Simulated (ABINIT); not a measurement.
## Beyond one shot: CsI (Pm-3m)

How far does self-consistency move the gap of CsI (Pm-3m)?

Main program and level: ABINIT 10.8.3; LDA and many-body steps on it, plane waves.

### 1. Starting point

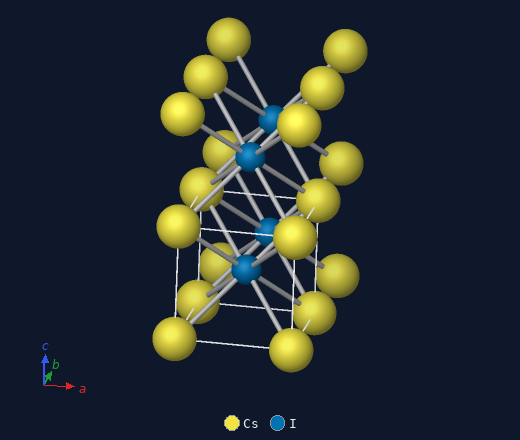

Start, viewed slightly off an axis; caesium yellow, iodine blue. 1×2×2 cells are drawn. Some periodic images of atoms are drawn too.

The cell and positions come from the Crystallography Open Database and are kept as given unless a step says otherwise. Spin-orbit coupling is left out unless a step names it.

### 2. Empty states on the mesh, 2×2×2 mesh, 77 bands

This step: ABINIT 10.8.3; DFT, LDA, plane waves, norm-conserving pseudopotentials.

The sums over transitions need many empty states on a uniform mesh; this step solves for them.

run.abi

```
acell 3*1.0 Angstrom
rprim 
  4.566700000000 0.000000000000 0.000000000000
  0.000000000000 4.566700000000 0.000000000000
  0.000000000000 0.000000000000 4.566700000000
ntypat 2
znucl 55 53
natom 2
typat 1 2
xred 
  0.000000000000 0.000000000000 0.000000000000
  0.500000000000 0.500000000000 0.500000000000
pp_dirpath "pseudos"
pseudos "Cs.upf, I.upf"
ecut 31
ngkpt 2 2 2
nshiftk 1
shiftk 0 0 0
kptopt 1
chksymbreak 0
iscf -2
irdden 1
istwfk *1
nband 77
nbdbuf 6
tolwfr 1e-09
nstep 60
prtvol 0
indata_prefix "in"
outdata_prefix "out"
tmpdata_prefix "tmp"
```

Run with:

```sh
> OMP_NUM_THREADS=1 mpirun -n 4 abinit run.abi > log
```

Numbers of over 12 decimals in the logs are rounded to 6 here.

The program printed:

```text
.Version 10.8.3 of ABINIT. v10.8.2 released Aug 2026.

 Symmetries : space group Pm -3 m (#221); Bravais cP (primitive cubic)
[... echo of the input left out ...]
== DATASET  1 ==================================================================
-   mpi_nproc: 4, omp_nthreads: 1 (-1 if OMP is not activated)

--- !DatasetInfo
iteration_state: {dtset: 1, }
dimensions: {natom: 2, nkpt: 4, mband: 77, nsppol: 1, nspinor: 1, nspden: 1, mpw: 5400, }
cutoff_energies: {ecut:  31.0, pawecutdg:  -1.0, }
[...]
1.21049    1.21049    1.23149    1.23149    1.23149    1.25719    1.25719    1.30761
   1.30761    1.30761    1.31971    1.31971    1.31971    1.32429    1.35061    1.43760
   1.43760    1.46820    1.46836    1.46849    1.48482
 prteigrs : prtvol=0 or 1, do not print more k-points.

== END DATASET(S) ==============================================================
================================================================================

 -outvars: echo values of variables after computation  --------
            nband          77
             nkpt           4
          spgroup         221
 [... the other variables as echoed above ...]

 Calculation completed.
```

It took 17 s on 4 MPI ranks of Intel Xeon Platinum 8375C at 2.90GHz (Ice Lake), shared host; peak memory 0.33 GiB; 68 s of CPU time.

Numbers from this step:

```
gap                                                           : 3.524 eV
k of the valence top                                          : 0.5, 0.5, 0
k of the conduction bottom                                    : 0, 0, 0
least direct gap                                              : 3.612 eV
k points computed                                             : 4
lowest point of the top converged band, above the valence top : 35.53 eV
```

On this mesh the gap is 3.524 eV.

The density comes from a self-consistent run that is not shown.

### 3. Screening, 2×2×2 mesh, 71 bands, screening to 106.1 eV

The RPA dielectric matrix is built and inverted for each q.

This step: RPA screening on LDA, plane waves, norm-conserving pseudopotentials.

run.abi, as its differences from that of step 2:

```diff
@@ -20,10 +20,11 @@
 chksymbreak 0
-iscf -2
-irdden 1
 istwfk *1
-nband 77
-nbdbuf 6
-tolwfr 1e-09
-nstep 60
-prtvol 0
+occopt 1
+irdwfk 1
+optdriver 3
+nband 71
+ecuteps 3.9
+inclvkb 2
+awtr 1
+symchi 1
 indata_prefix "in"
```

The program printed:

```text
.Version 10.8.3 of ABINIT. v10.8.2 released Aug 2026.

 Symmetries : space group Pm -3 m (#221); Bravais cP (primitive cubic)
[... echo of the input left out ...]
== DATASET  1 ==================================================================
-   mpi_nproc: 4, omp_nthreads: 1 (-1 if OMP is not activated)

--- !DatasetInfo
iteration_state: {dtset: 1, }
dimensions: {natom: 2, nkpt: 4, mband: 71, nsppol: 1, nspinor: 1, nspden: 1, mpw: 5400, }
cutoff_energies: {ecut:  31.0, pawecutdg:  -1.0, }
electrons: {nelect:   1.60000000E+01, charge:   0.00000000E+00, occopt:   1.00000000E+00, tsmear:   1.00000000E-02, }

 SCREENING: Calculation of the susceptibility and dielectric matrices

 Based on a program developped by R.W. Godby, V. Olevano, G. Onida, and L. Reining.
 Incorporated in ABINIT by V. Olevano, G.-M. Rignanese, and M. Torrent.
.Using double precision arithmetic ; gwpc =  8

[... cell and pseudopotentials left out ...]
--------------------------------------------------------------------------------

 ==== K-mesh for the wavefunctions ====
 Number of points in the irreducible wedge :     4
[... list of points left out ...]
 Together with 48 symmetry operations and time-reversal symmetry
 yields     8 points in the full Brillouin Zone.

 ==== Q-mesh for the screening function ====
 Number of points in the irreducible wedge :     4
[... list of points left out ...]
 Together with 48 symmetry operations and time-reversal symmetry
 yields     8 points in the full Brillouin Zone.

 setmesh: FFT mesh size selected  =    30x   30x   30
          total number of points  =        27000

 vcoul_init : cutoff-mode = AUXILIARY_FUNCTION
 q-points for optical limit:   1
     1)      0.000010    0.000020    0.000030

- screening: taking advantage of time-reversal symmetry
- Maximum band index for partially occupied states nbvw = 8
- Remaining bands to be divided among processors   nbcw = 63
- Number of bands treated by each node ~15

 Number of electrons calculated from density =   16.0000; Expected =   16.0000
 average of density, n =  0.024895
 r_s =    2.1245
 omega_plasma =   15.2200 [eV]

 calculating chi0 at frequencies [eV] :
  1    0.000000E+00    0.000000E+00
  2    0.000000E+00    1.521996E+01

--------------------------------------------------------------------------------
  q-point number  1        q = ( 0.000000, 0.000000, 0.000000) [r.l.u.]
--------------------------------------------------------------------------------
[... chi0 elements left out ...]
 For q-point:  0.000010 0.000020 0.000030
  dielectric constant =   4.3845
  dielectric constant without local fields =   5.2101

  Average fulfillment of the sum rule on Im[epsilon] for q-point    1 :     77.37  [%]
[... wings left out ...]
  q-point number  2        q = ( 0.500000, 0.000000, 0.000000) [r.l.u.]
--------------------------------------------------------------------------------
[... chi0 elements left out ...]
  Average fulfillment of the sum rule on Im[epsilon] for q-point    2 :     89.28  [%]

 [... 2 further q-points ...]
```

Elapsed: 6.2 s, on 4 MPI ranks; peak memory 0.64 GiB; 24 s of CPU time.

Numbers from this step:

```yaml
eps_infinity_with_local_fields_on_this_mesh_along_the_program_s_q_direction: 4.385
the_same_without_local_fields: 5.210
plasma_frequency: 15.22 eV
plane_waves_in_the_screening_matrix: 251
```

Local fields lower ε∞ by 16 %. On a Γ-centred mesh this coarse the value itself is usually too large, while a short band sum pulls it down.

### 4. G0W0

The self-energy is evaluated for the states that the input lists, and the levels follow from it, in one-shot runs by the linearised quasiparticle equation.

This step: G0W0 on LDA, plane waves, norm-conserving pseudopotentials.

run.abi, as its differences from that of step 3:

```diff
@@ -23,8 +23,17 @@
 irdwfk 1
-optdriver 3
+optdriver 4
 nband 71
+gwcalctyp 0
+ecutsigx 31
+symsigma 1
+nkptgw 2
+kptgw 
+  0.5000000000 0.5000000000 0.0000000000
+  0.0000000000 0.0000000000 0.0000000000
+bdgw 
+  6 10
+  6 11
 ecuteps 3.9
-inclvkb 2
-awtr 1
-symchi 1
+irdscr 1
+ppmodel 1
 indata_prefix "in"
```

The program printed:

```text
.Version 10.8.3 of ABINIT. v10.8.2 released Aug 2026.

 Symmetries : space group Pm -3 m (#221); Bravais cP (primitive cubic)
[... echo of the input left out ...]
== DATASET  1 ==================================================================
-   mpi_nproc: 4, omp_nthreads: 1 (-1 if OMP is not activated)

--- !DatasetInfo
iteration_state: {dtset: 1, }
dimensions: {natom: 2, nkpt: 4, mband: 71, nsppol: 1, nspinor: 1, nspden: 1, mpw: 5400, }
cutoff_energies: {ecut:  31.0, pawecutdg:  -1.0, }
electrons: {nelect:   1.60000000E+01, charge:   0.00000000E+00, occopt:   1.00000000E+00, tsmear:   1.00000000E-02, }

 SIGMA: Calculation of the GW corrections

 Based on a program developped by R.W. Godby, V. Olevano, G. Onida, and L. Reining.
 Incorporated in ABINIT by V. Olevano, G.-M. Rignanese, and M. Torrent.
.Using double precision arithmetic ; gwpc =  8

[... cell and pseudopotentials left out ...]
--------------------------------------------------------------------------------

 ==== K-mesh for the wavefunctions ====
 Number of points in the irreducible wedge :     4
[... list of points left out ...]
 Together with 48 symmetry operations and time-reversal symmetry
 yields     8 points in the full Brillouin Zone.

 ==== Q-mesh for screening function ====
 Number of points in the irreducible wedge :     4
[... list of points left out ...]
 Together with 48 symmetry operations and time-reversal symmetry
 yields     8 points in the full Brillouin Zone.

 vcoul_init : cutoff-mode = AUXILIARY_FUNCTION
 q-points for optical limit:   1
     1)      0.000010    0.000020    0.000030
 setmesh: FFT mesh size selected  =    45x   45x   45
          total number of points  =        91125

 Number of electrons calculated from density =   16.0000; Expected =   16.0000
 average of density, n =  0.024895
 r_s =    2.1245
 omega_plasma =   15.2200 [eV]

 === KS Band Gaps ===
  >>>> For spin  1
   Minimum direct gap =   3.6119 [eV], located at k-point      :   0.0000  0.0000  0.0000
   Fundamental gap    =   3.5238 [eV], Top of valence bands at :   0.5000  0.5000  0.0000
                                       Bottom of conduction at :   0.0000  0.0000  0.0000
 SIGMA fundamental parameters:
 PLASMON POLE MODEL  1
 number of plane-waves for SigmaX                 5257
 number of plane-waves for SigmaC and W            251
 number of plane-waves for wavefunctions          5257
 number of bands                                    71
 number of independent spin polarizations            1
 number of spinorial components                      1
 number of k-points in IBZ                           4
 number of q-points in IBZ                           4
 number of symmetry operations                      48
 number of k-points in BZ                            8
 number of q-points in BZ                            8
 number of frequencies for dSigma/dE                 9
 frequency step for dSigma/dE [eV]                0.25
 number of omega for Sigma on real axis              0
 max omega for Sigma on real axis  [eV]           0.00
 zcut for avoiding poles [eV]                     0.10

 EPSILON^-1 parameters (SCR file):
 dimension of the eps^-1 matrix on file            251
 dimension of the eps^-1 matrix used               251
 number of plane-waves for wavefunctions          5257
 number of bands                                    71
 number of q-points in IBZ                           4
 number of frequencies                               2
 number of real frequencies                          1
 number of imag frequencies                          1

 matrix elements of self-energy operator (all in [eV])

 Perturbative Calculation

--- !SelfEnergy_ee
iteration_state: {dtset: 1, }
kpoint     : [   0.500,    0.500,    0.000, ]
spin       : 1
KS_gap     :    4.002
QP_gap     :    5.735
Delta_QP_KS:    1.733
data: !SigmaeeData |
     Band     E0 <VxcDFT>   SigX SigC(E0)      Z dSigC/dE  Sig(E)    E-E0       E
        6   0.350 -10.663 -13.698   1.980   0.799  -0.252 -11.505  -0.842  -0.492
        7   0.350 -10.663 -13.698   1.980   0.799  -0.252 -11.505  -0.842  -0.492
        8   1.222 -11.107 -14.121   2.043   0.799  -0.251 -11.883  -0.776   0.446
        9   5.224  -7.252  -2.994  -3.107   0.831  -0.203  -6.295   0.957   6.181
       10   5.954  -7.778  -3.378  -3.101   0.832  -0.202  -6.698   1.080   7.035

--- !SelfEnergy_ee
iteration_state: {dtset: 1, }
kpoint     : [   0.000,    0.000,    0.000, ]
spin       : 1
KS_gap     :    3.612
QP_gap     :    5.415
Delta_QP_KS:    1.803
data: !SigmaeeData |
     Band     E0 <VxcDFT>   SigX SigC(E0)      Z dSigC/dE  Sig(E)    E-E0       E
        6   1.133 -11.097 -14.092   2.019   0.799  -0.251 -11.877  -0.780   0.354
        7   1.133 -11.097 -14.092   2.019   0.799  -0.251 -11.877  -0.780   0.354
        8   1.133 -11.097 -14.092   2.019   0.799  -0.251 -11.877  -0.780   0.354
        9   4.745  -7.332  -2.931  -3.176   0.835  -0.197  -6.309   1.024   5.769
       10   5.209  -7.250  -3.012  -3.083   0.830  -0.204  -6.291   0.959   6.168
       11   5.209  -7.250  -3.012  -3.083   0.830  -0.204  -6.291   0.959   6.168

== END DATASET(S) ==============================================================
================================================================================

 -outvars: echo values of variables after computation  --------
           etotal      0.0000000000E+00
            nband          71
             nkpt           4
          spgroup         221
 [... the other variables as echoed above ...]

 Calculation completed.
```

It took 6.6 s on 4 MPI ranks; peak memory 0.64 GiB; 25 s of CPU time.

This step gave:

| Property | Result |
| --- | --- |
| G0W0 gap on the points computed | 5.323 eV |
| starting gap on the mesh | 3.524 eV |
| k of the valence top | 0.5, 0.5, 0 |
| k of the conduction bottom | 0, 0, 0 |
| Z at the valence top | 0.799 |
| Z at the conduction bottom | 0.835 |
| least direct G0W0 gap on the computed points | 5.415 eV |

The gap on the mesh goes from 3.52 eV to 5.32 eV, a correction of +1.80 eV.

[end of part 1 of 2]

[Paths, hosts, dates, memory and timing lines, banners, echoed tables and standing remarks are left out of the program output.]

[Logs are printed without paths, hosts, clocks, repeated set-up lines and the standing remarks that a program may print on its own settings, such as how far it seeks lower states.]

[Runs of the session that timed out or met a known fault of the program may be left out.]

[Hosts, paths, dates, database ids (printed as entryN), source tags and the programs' standing remarks are cut or masked in the printed files.]

[G0W0 gaps are taken among the corrected bands and points alone; a level outside them can change the order at an edge.]

[Where the unnamed code stands beside ABINIT at settings called matched, ABINIT's density can come from a denser mesh and the files from another edition; pairs whose starting gaps differed by over 0.03 eV were left out, so agreement reads better than it is.]
